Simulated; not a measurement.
**TiO2: 5 runs along one coordinate**

System: TiO2 (I4₁/amd, 6 atoms in the cell).
Method: DFT, LDA, PAW with the program's default frozen-core files, scalar-relativistic, no spin polarisation.

The 5 runs differ only in the geometry, by a strain of the cell at fixed fractional positions. Against run 3, the strain is εzz = η. The structure derives from an entry of the Crystallography Open Database.

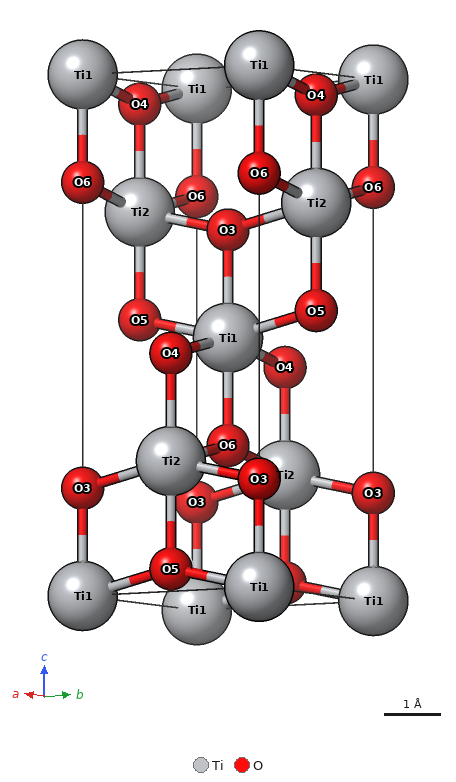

Figure 1. The structure of run 3 (ball-and-stick view of the cell 2 times as large as that of the calculation, set on its symmetry axes, seen at an oblique angle; atoms are numbered from 1 in the order of the input).

## Input of run 3
```yaml
crystal:
  lattice:
    - [-1.8925, 1.8925, 4.70943]
    - [1.8925, -1.8925, 4.70943]
    - [1.8925, 1.8925, -4.70943]
  atoms:
    - { symbol: Ti, position: [0.0, 0.0, 0.0] }
    - { symbol: Ti, position: [0.75, 0.25, 0.5] }
    - { symbol: O, position: [0.2066, 0.2066, 0.0] }
    - { symbol: O, position: [0.9566, 0.4566, 0.5] }
    - { symbol: O, position: [0.5434, 0.0434, 0.5] }
    - { symbol: O, position: [0.7934, 0.7934, 0.0] }
kpoints:
  mp_grid: { grid: [13, 13, 13] }
scf:
  occupations: { method: fermi_dirac, width: 0.08 }
hamiltonian:
  xc: lda
  pseudopotentials: { kind: paw }
output:
  forces: true
  stress: true
  eigenvalues: true
  efg: { contact_densities: true }
```

Command:
```bash
dft run input.yaml --threads 2 --pin off --max-ram 8192MiB --backend cpu --events-out ev --progress --plain --runs-dir out
```

Run 4 differs from it as follows:
```diff
-    - [-1.8925, 1.8925, 4.70943]
-    - [1.8925, -1.8925, 4.70943]
-    - [1.8925, 1.8925, -4.70943]
+    - [-1.8925, 1.8925, 4.80457]
+    - [1.8925, -1.8925, 4.80457]
+    - [1.8925, 1.8925, -4.80457]
```

## Results, with one run withheld

| run | strain parameter η (%) | free energy per atom, from the lowest run given (meV) | pressure (GPa) |
| --- | --- | --- | --- |
| 1 | −2.0202 | 8.00 | 1.82 |
| 2 | −1.0101 | 2.18 | −1.00 |
| 3 | 0.0000 | 0.00 | −3.59 |
| 4 | 2.0202 | ? | ? |
| 5 | 4.0404 | 20.66 | −11.98 |

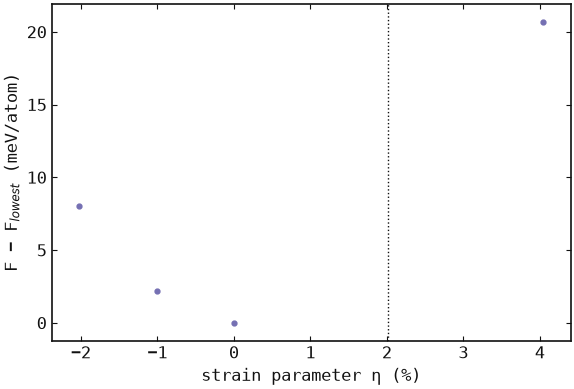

Figure 2. Free energy per atom of the runs given; the dotted line marks run 4.

Fit the runs given and predict run 4.

A quadratic polynomial in the coordinate, fitted to the 4 runs given, misses them by at most 0.19 meV per atom. With x = η − 0.2525, it reads F = −0.25764 − 0.17791 x + 1.5054 x² (meV per atom). At run 4 it gives 4.13 meV per atom, and the run itself gives 5.12. The fit has its minimum at η = 0.3116 %. So low a polynomial doesn't follow these energies more closely.

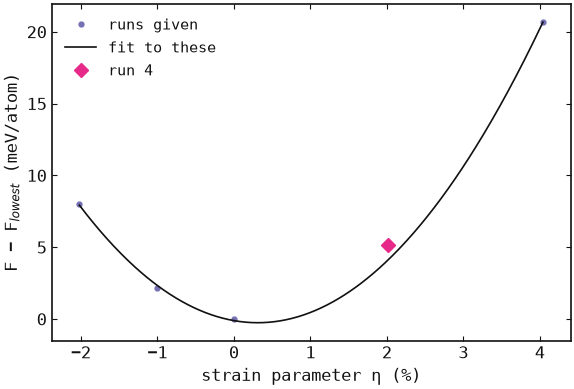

Figure 3. The fit and the withheld run.

## Output, shortened to warnings, some set-up lines, iterations and results (run 4)
```
Basis set: ecut = 420 eV, 1341 PW (Γ), FFT grids on a1+a3, a2+a3, a3
Symmetry: 16 space group operations
k-points: 196 of 2197
Initial density: superposition of atomic densities (neutral atoms: chi_scale 0, normalization atom), corrected by the library's trained network
[...]
SCF iter   1: F=—  HF=-7130.449860 eV  |F-HF|=—  |Δ(HF+E_count)|=         —  Δρ=1.98e-2  dr2=2.45e-1  ethr=1.77e-3  ⟨swp⟩=4.6  Hψ=23837  notcnv=0
SCF iter   2: F=—  HF=-7130.475123 eV  |F-HF|=—  |Δ(HF+E_count)|=   2.53e-2  Δρ=2.48e-2  dr2=3.99e-1  ethr=5.10e-4  ⟨swp⟩=2.0  Hψ=11706  notcnv=0  defer=4
SCF iter   3: F=—  HF=-7130.398155 eV  |F-HF|=—  |Δ(HF+E_count)|=   7.70e-2  Δρ=4.47e-3  dr2=8.48e-3  ethr=5.10e-4  ⟨swp⟩=2.0  Hψ=9390  notcnv=0  defer=4
SCF iter   4: F=—  HF=-7130.396720 eV  |F-HF|=—  |Δ(HF+E_count)|=   1.43e-3  Δρ=9.32e-4  dr2=4.15e-4  ethr=1.77e-5  ⟨swp⟩=2.1  Hψ=11507  notcnv=0  defer=4
SCF iter   5: F=—  HF=-7130.396686 eV  |F-HF|=—  |Δ(HF+E_count)|=   3.39e-5  Δρ=5.81e-4  dr2=2.31e-4  ethr=8.66e-7  ⟨swp⟩=2.0  Hψ=10027  notcnv=0  defer=4
SCF iter   6: F=—  HF=-7130.396643 eV  |F-HF|=—  |Δ(HF+E_count)|=   4.30e-5  Δρ=2.09e-4  dr2=2.87e-5  ethr=4.81e-7  ⟨swp⟩=2.0  Hψ=6963  notcnv=0  defer=4
SCF iter   7: F=—  HF=-7130.396635 eV  |F-HF|=—  |Δ(HF+E_count)|=   7.90e-6  Δρ=4.33e-5  dr2=1.21e-6  ethr=5.97e-8  ⟨swp⟩=2.1  Hψ=7734  notcnv=0  defer=4
SCF iter   8: F=-7130.396635 eV  HF=-7130.396635 eV  |F-HF|=1.14e-8  |Δ(HF+E_count)|=   1.86e-7  Δρ=4.20e-6  dr2=1.20e-8  ethr=2.08e-10  ⟨swp⟩=2.9  Hψ=23821  notcnv=0
SCF 1 converged in 8 iterations: F = -7130.396635 eV  dr2 = 1.20e-8
SCF converged after 8 iterations
Free energy (F): -7130.396635 eV
Harris-Foulkes:  -7130.396635 eV  (|F-HF|=1.14e-8)
Internal energy: -7130.396635 eV  (E = F + TS)
E sigma→0 (E₀):  -7130.396635 eV
Entropy (-TS):   -0.000000 eV (-0.000 meV/atom)
Fermi energy:    7.928846 eV
--- Per-component energies (eV) ---
  E_band       = -471.881874
  E_kinetic    = 1240.018693
  E_local      = -3597.070059  (includes V_loc(G=0)·N_el)
  E_nonlocal   = 211.744839
  E_hartree    = 1386.267198
  E_xc         = -484.538329
  E_vxc        = -617.795581  (∫ρ·V_xc dr)
  E_paw        = -2580.654313  (= ΣΔE_a)
  E_vpaw       = -481.327797  (= ΣTr[D̂ρ^β])
  E_aug_tail   = 0.010230  (compensation charges beyond the density's cutoff)
  E_ewald      = -3307.214480
  E_core_change = 1.039587  (= ΣΔE_core)
  E_smearing   = -0.000000  (= −TS)
  E_closure    = 0.000000  (closes the sum)
  Σ components = -7130.396635   (vs F -7130.396635, Δ=0.00e0)
--- Forces (eV/Å), atoms counted from 1 ---
  atom   1  Ti    -0.00000000     0.00000000     0.00000000
  atom   2  Ti     0.00000000     0.00000000     0.00000000
  atom   3  O     -0.00000000     0.00000000    -0.07792617
  atom   4  O      0.00000000     0.00000000    -0.07792617
  atom   5  O     -0.00000000     0.00000000     0.07792617
  atom   6  O      0.00000000     0.00000000     0.07792617
  max |Σ_I F_I| component: 2.78e-17 eV/Å
--- Stress (GPa, compression-positive) ---
       -8.443579       0.000000      -0.000000
        0.000000      -8.443579      -0.000000
        0.000000       0.000000      -7.571216
  P = ⅓ Tr σ = -8.1528 GPa (-81.528 kbar)
--- PAW observables at the nuclei: V_zz in 10²¹ V/m², potentials from the cell's mean, atoms counted from 1 ---
  atom   1  Ti V_zz =    +0.868570   η = 0.0000   by run symmetry: allowed
            electrostatic potential = -2525.374343 V   contact ρ = 56426.490497 e/Å³
  atom   2  Ti V_zz =    +0.868570   η = 0.0000   by run symmetry: allowed
            electrostatic potential = -2525.374343 V   contact ρ = 56426.490497 e/Å³
  atom   3  O  V_zz =    +1.572804   η = 0.0972   by run symmetry: allowed
            electrostatic potential = -622.710358 V   contact ρ = 2125.177471 e/Å³
  atom   4  O  V_zz =    +1.572804   η = 0.0972   by run symmetry: allowed
            electrostatic potential = -622.710358 V   contact ρ = 2125.177471 e/Å³
  atom   5  O  V_zz =    +1.572804   η = 0.0972   by run symmetry: allowed
            electrostatic potential = -622.710358 V   contact ρ = 2125.177471 e/Å³
  atom   6  O  V_zz =    +1.572804   η = 0.0972   by run symmetry: allowed
            electrostatic potential = -622.710358 V   contact ρ = 2125.177471 e/Å³
```

Timing: 5 timed runs behind this (inputs of 6 atoms) took 6.2 to 7.4 s of wall time each (median 6.4 s), on 2 threads of Intel Xeon 6975P-C (Granite Rapids). The hosts were shared with other jobs. The program was a development build.
